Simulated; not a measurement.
# Which axis? Three views of Sr₃Hg₂

Sr₃Hg₂ in the tetragonal space group P4/mbm, with a = 8.802 Å and c = 4.502 Å. Cell and atoms were relaxed with PBEsol.

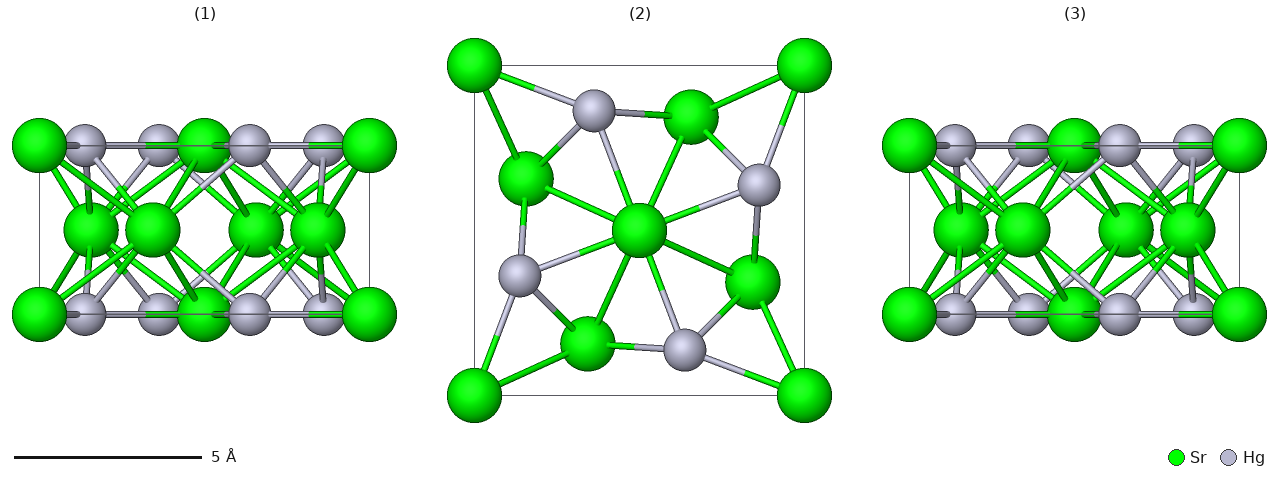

**Which panel looks down c?** Panel (2). Down c the outline of a tetragonal cell is a square, 8.80 Å on a side. The other two show rectangles of 8.80 by 4.50 Å.

Atoms that lie behind one another merge in such a view: the 22 balls drawn show at 18 places down a, 18 places down b and 13 places down c.

Whether Sr₃Hg₂ takes this structure at room conditions isn't tested here.

Cost of the run (cell relaxation, PBEsol, Sr3Hg2, 10 atoms, k-mesh 5×5×9, cutoff 420 eV): 5.9 min of wall time on 1 thread of Arm Neoverse V1, shared host.
